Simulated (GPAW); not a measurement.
# How C absorbs and reflects light, part 2 of 2

Wanted: where C starts to absorb, how strongly, and its refractive index.

GPAW 26.7.0; DFT, PBE, plane-wave PAW (GPAW data sets), scalar-relativistic, RPA, optical limit.

So far. Step 2 (Ground state): There is a gap, 4.13 eV on this mesh (points off the mesh can give less), so no carriers' term is needed.

## (4) Dielectric function, RPA

Transitions between filled and empty bands, summed over the zone, give the optical response, so mesh, band count and broadening shape it.

The induced potential is part of this response.

This step: DFT, PBE, plane-wave PAW (GPAW data sets), scalar-relativistic, RPA, optical limit (GPAW 26.7.0).

File df.py:

```python
from gpaw.response.df import DielectricFunction

df = DielectricFunction('full.gpw', frequencies={'type': 'nonlinear', 'domega0': 0.03, 'omega2': 8},
                        ecut=50,
                        eta=0.12,
                        nbands=14,
                        txt='df.txt')
for direction in ['x', 'z']:
    df.get_dielectric_function(xc='RPA', direction=direction, filename=f'df_{direction}.csv')
```

Started as:

```console
$ OMP_NUM_THREADS=1 python df.py
```

Numbers of over 12 decimals in the logs are rounded to 6 here.

Output:

```text
Using integrator: PointIntegrator
NonLinearFrequencyDescriptor(from 0.000 to 65.973 eV, 499 points)
Nonperiodic BCs:  [False False False]
Using integrator: PointIntegrator
NonLinearFrequencyDescriptor(from 0.000 to 65.973 eV, 499 points)
Nonperiodic BCs:  [False False False]

Calculating chi0 body with:
    Ground state adapter containing:
    Number of spins: 1
    Number of kpoints: 4913
    Number of irreducible kpoints: 165
    Number of completely occupied states: 4
    Number of partially occupied states: 4

    Linear response parametrization:
    q_c: [0.0, 0.0, 0.0]
    Number of frequency points: 499
    Planewave cutoff: 50.0
    Number of bands: 14
    Number of planewaves: 15
    Broadening (eta): 0.12

Integrating chi0 body.

Symmetries of q_c:
    Direct symmetries (Uq -> q): 24
    Indirect symmetries (TUq -> q): 24
In total 48 allowed symmetries.

165 groups of equivalent kpoints. 96.641563% reduction.

Integral kind: spectral function

Calculating chi0 optical extensions with:
    Ground state adapter containing:
    Number of spins: 1
    Number of kpoints: 4913
    Number of irreducible kpoints: 165
    Number of completely occupied states: 4
    Number of partially occupied states: 4

    Linear response parametrization:
    Number of frequency points: 499
    Planewave cutoff: 50.0
    Number of bands: 14
    Number of planewaves: 15
    Broadening (eta): 0.12
Integrating chi0 head and wings.

Symmetries of q_c:
    Direct symmetries (Uq -> q): 24
    Indirect symmetries (TUq -> q): 24
In total 48 allowed symmetries.

165 groups of equivalent kpoints. 96.641563% reduction.

Integral kind: spectral function wings
```

Elapsed: 3.8 s, on 1 thread of Arm Neoverse V1, shared host; peak memory 0.16 GiB.

Read-outs, printed or worked out from the files:

| Quantity | Value |
| --- | --- |
| electronic dielectric constant ε∞, mean over x, y and z (by symmetry where fewer were run) | 5.780 |
| main peak of Im epsilon, first axis | 11.06 eV |

Some rows of df_x.csv (energy; Re and Im without local fields; Re and Im with them):

```text
0.000000, 5.928135, 0.000000, 5.779555, -0.000000
0.429336, 5.936464, 0.004670, 5.787499, 0.004454
0.878195, 5.963244, 0.009697, 5.813036, 0.009246
1.347938, 6.011973, 0.015294, 5.859493, 0.014578
1.840057, 6.087653, 0.021777, 5.931618, 0.020749
2.356191, 6.197661, 0.029650, 6.036395, 0.028231
2.898142, 6.353384, 0.039790, 6.184593, 0.037848
3.467895, 6.573690, 0.053921, 6.394006, 0.051219
4.067647, 6.893551, 0.076123, 6.697547, 0.072166
4.699832, 7.392595, 0.119935, 7.169960, 0.113362
5.367152, 8.370161, 0.309666, 8.091711, 0.291330
6.072622, 8.422981, 2.512369, 8.155673, 2.362633
6.819608, 8.050298, 3.520617, 7.820223, 3.301399
7.611886, 9.083134, 3.450142, 8.782292, 3.227566
8.453705, 8.835710, 4.830794, 8.647480, 4.554543
9.349861, 9.377532, 5.997332, 9.225603, 5.624809
10.305790, 11.454168, 11.131449, 11.325907, 10.339325
11.327680, 0.907278, 15.317224, 1.568735, 14.923764
12.422601, -5.367890, 6.346129, -5.242386, 6.369017
13.598673, -3.443116, 9.523359, -3.087602, 9.644012
```

The Im ε, E ∥ x or z has structure finer than the step of the table below, so its rows give means over 1 eV, whole bins alone (the curve runs from 0 to 14.0 eV). Peaks (eV: height): 11.0: 23.2, 11.7: 23.1, 13.6: 9.64.

Values under the direct gap are tails of Lorentzian lines. The Im ε, E ∥ x or z by photon energy; means over each step:

```
photon energy (eV)  Im ε, E ∥ x or z
                 1            0.0107
                 2            0.0231
                 3            0.0404
                 4            0.0709
                 5             0.185
                 6              1.49
                 7              2.97
                 8              3.81
                 9              5.00
                10              7.64
                11              16.2
                12              14.0
                13              6.62
```

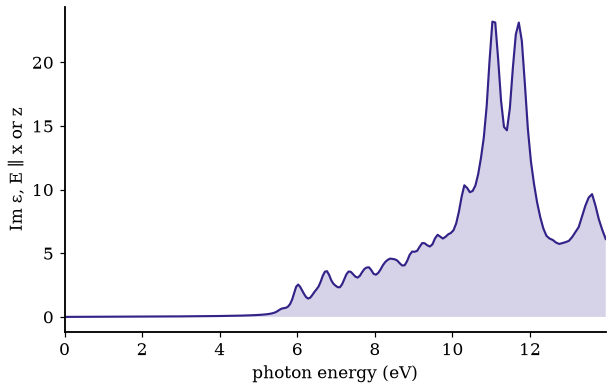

Im ε, E ∥ x or z, plotted against photon energy.

Table of Re ε, E ∥ x or z by photon energy:

```
photon energy (eV)  Re ε, E ∥ x or z
                 0              5.78
                 1              5.82
                 2              5.96
                 3              6.22
                 4              6.66
                 5              7.50
                 6              8.79
                 7              8.10
                 8              8.51
                 9              9.40
                10              11.0
                11              10.8
                12             -9.42
                13             -1.44
```

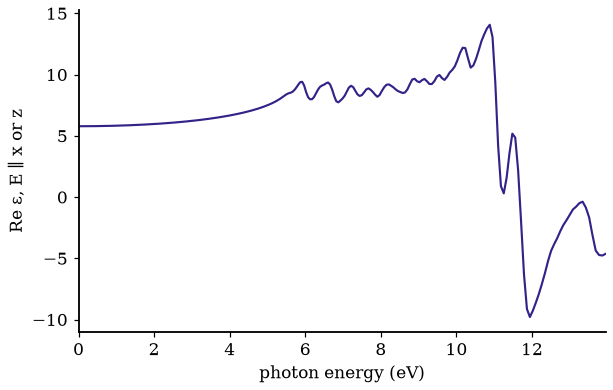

Re ε, E ∥ x or z against photon energy.

The reflectivity at normal incidence, E ∥ x or z has structure finer than the step of the table below, so its rows give means over 1 eV, whole bins alone (the curve runs from 0 to 14.0 eV). Peaks (eV: height): 11.1: 53.4, 11.9: 64.9.

Reflectivity at normal incidence, E ∥ x or z against photon energy; means over each step:

```
photon energy (eV)  reflectivity at normal incidence, E ∥ x or z (%)
                 1                                              17.2
                 2                                              17.6
                 3                                              18.3
                 4                                              19.5
                 5                                              21.8
                 6                                              24.9
                 7                                              25.8
                 8                                              27.1
                 9                                              29.4
                10                                              34.4
                11                                              46.1
                12                                              60.1
                13                                              43.3
```

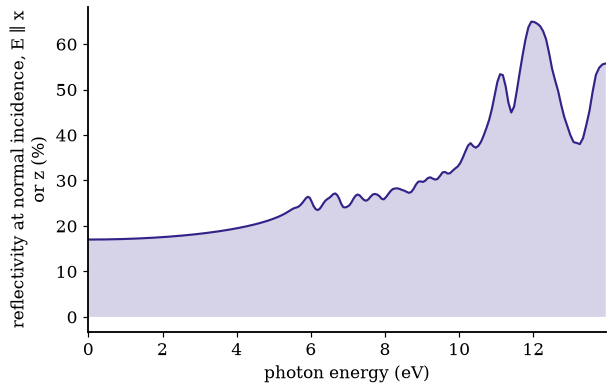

Reflectivity at normal incidence, E ∥ x or z against photon energy.

The loss function −Im 1/ε at q → 0, E ∥ x or z has structure finer than the step of the table below, so its rows give means over 1 eV, whole bins alone (the curve runs from 0 to 14.0 eV). Peaks (eV: height): 11.3: 0.0663, 13.0: 0.158.

Values under the direct gap are tails of Lorentzian lines. The loss function −Im 1/ε at q → 0, E ∥ x or z by energy loss; means over each step:

```
energy loss (eV)  loss function −Im 1/ε at q → 0, E ∥ x or z
               1                                      3.1e-4
               2                                      6.5e-4
               3                                     0.00104
               4                                     0.00158
               5                                     0.00311
               6                                      0.0190
               7                                      0.0363
               8                                      0.0418
               9                                      0.0449
              10                                      0.0435
              11                                      0.0458
              12                                      0.0592
              13                                       0.137
```

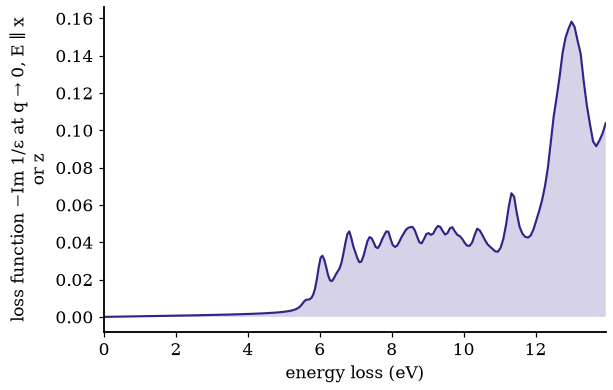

Loss function −Im 1/ε at q → 0, E ∥ x or z against energy loss.

The Im ε, E ∥ x or z has structure finer than the step of the table below, so its rows give means over 0.5 eV, whole bins alone (the curve runs from 0 to 14.0 eV). Peaks (eV: height): without local fields 11.03: 24.6, 11.71: 23.0, 13.60: 9.52; with local fields 11.03: 23.2, 11.71: 23.1, 13.60: 9.64.

Values under the direct gap are tails of Lorentzian lines. The Im ε, E ∥ x or z by photon energy; means over each step:

```
photon energy (eV)  without local fields  with local fields
               0.5               0.00546            0.00520
               1.0                0.0111             0.0106
               1.5                0.0172             0.0164
               2.0                0.0241             0.0230
               2.5                0.0322             0.0306
               3.0                0.0421             0.0401
               3.5                0.0551             0.0523
               4.0                0.0735             0.0697
               4.5                 0.103             0.0977
               5.0                 0.168              0.159
               5.5                 0.515              0.484
               6.0                  1.92               1.80
               6.5                  2.51               2.34
               7.0                  2.98               2.78
               7.5                  3.61               3.39
               8.0                  3.98               3.70
               8.5                  4.65               4.38
               9.0                  5.42               5.04
               9.5                  6.33               5.95
              10.0                  7.72               7.17
              10.5                  11.3               10.5
              11.0                  20.2               19.1
              11.5                  18.8               18.3
              12.0                  13.6               14.0
              12.5                  6.39               6.40
              13.0                  6.25               6.16
              13.5                  8.60               8.64
```

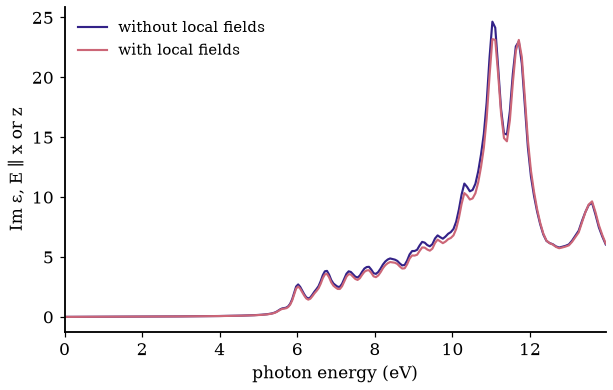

Im ε, E ∥ x or z, plotted against photon energy.

From ε follow the optical constants at some laser and lamp lines:

```
wavelength (nm)     n      k  R (%)     1/α
            800  2.43  0.004   17.3   18 µm
            633  2.44  0.005   17.5   11 µm
            532  2.46  0.006   17.7  7.5 µm
            405  2.50  0.008   18.3  3.9 µm
            365  2.52  0.010   18.7  3.0 µm
            308  2.58  0.014   19.5  1.8 µm
            248  2.74  0.028   21.6  706 nm
```

Below the direct gap, k and the depth come from the tails of the Lorentzian lines, not from transitions.

Rows near the edge hang on the gap, which this functional as a rule makes too small, and phonon-assisted absorption is left out.

## (5) Results

| Quantity | Value |
| --- | --- |
| electronic dielectric constant ε∞, mean over x, y and z (by symmetry where fewer were run) (RPA) | 5.78 |
| main peak of Im epsilon, first axis | 11.1 eV |

What this shows: At this level (PBE, RPA) C has ε∞ = 5.78 and n = 2.41 at 1550 nm, and Im ε peaks at 11.1 eV. On the mesh the gap is 4.14 eV and the least direct gap 5.60 eV, so on this mesh the band edges lie at different points. Local fields change the static value along x from 5.93 to 5.78 (-3 %). Distinct maxima of Im ε, read by a parabola through the highest points, lie at 6.74 eV (3.6), 11.06 eV (24), 11.70 eV (23) and 13.58 eV (9.7). Excitons and phonon-assisted transitions are missing; PBE gaps are as a rule too small, which pulls the onset down and ε∞ up. The sum runs over mesh points, so small or evenly spaced maxima can still be ripples of the mesh.

[Machine, clock and banner lines and Python warnings are left out of the logs.]

[Logs are printed without paths, hosts, clocks, repeated set-up lines and the standing remarks that a program may print on its own settings, such as how far it seeks lower states.]

[Hosts, paths, dates, database ids (printed as entryN), source tags and the programs' standing remarks are cut or masked in the printed files.]
